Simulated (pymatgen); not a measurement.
# Powder pattern of EuNiGe₃

EuNiGe₃ in the tetragonal space group I4mm; a = 4.332 Å and c = 9.813 Å (computed by DFT). The X-ray powder pattern was calculated from the crystal structure from 10° to 65° for Cu Kα radiation (1.5418 Å) (kinematic theory, neutral, spherical atoms, the atoms at rest). Lines under 0.5 % of the strongest are left out.

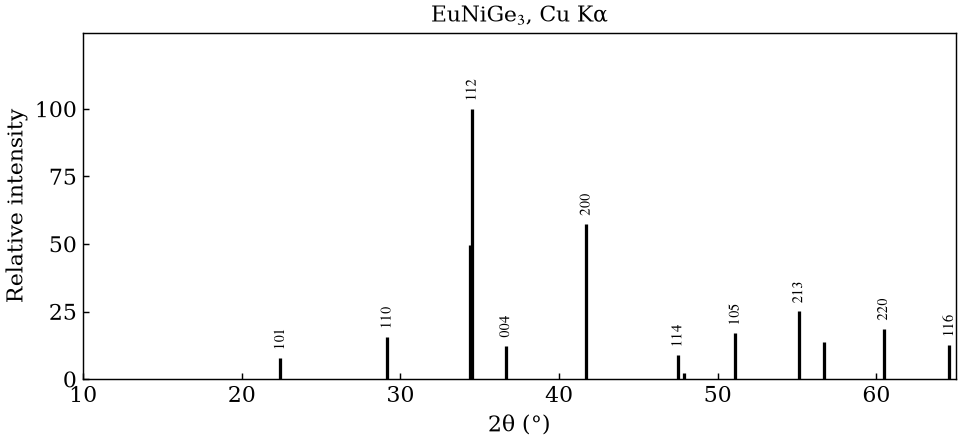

(112) dominates at 2θ = 34.52° (d = 2.598 Å). The next strongest, (200) at 41.70°, reaches 58 % of it. Beyond 43° no line exceeds 26 %; atomic scattering factors for X-rays fall with angle. Towards low angles the pattern ends with (101) at 22.44°, from planes 3.963 Å apart.

The nine strongest lines:

| 2θ (°) | d (Å) | hkl | planes | relative intensity |
| --- | --- | --- | --- | --- |
| 29.16 | 3.063 | 110 | 4 | 16 |
| 34.35 | 2.610 | 103 | 8 | 50 |
| 34.52 | 2.598 | 112 | 8 | 100 |
| 41.70 | 2.166 | 200 | 4 | 58 |
| 51.09 | 1.788 | 105 | 8 | 17 |
| 55.10 | 1.667 | 213 | 16 | 25 |
| 56.70 | 1.624 | 204 | 8 | 14 |
| 60.45 | 1.531 | 220 | 4 | 19 |
| 64.60 | 1.443 | 116 | 8 | 13 |

Measured cost: 1.7 s on 1 thread of Arm Neoverse V1, shared host (pymatgen, X-ray powder pattern, EuNiGe3).
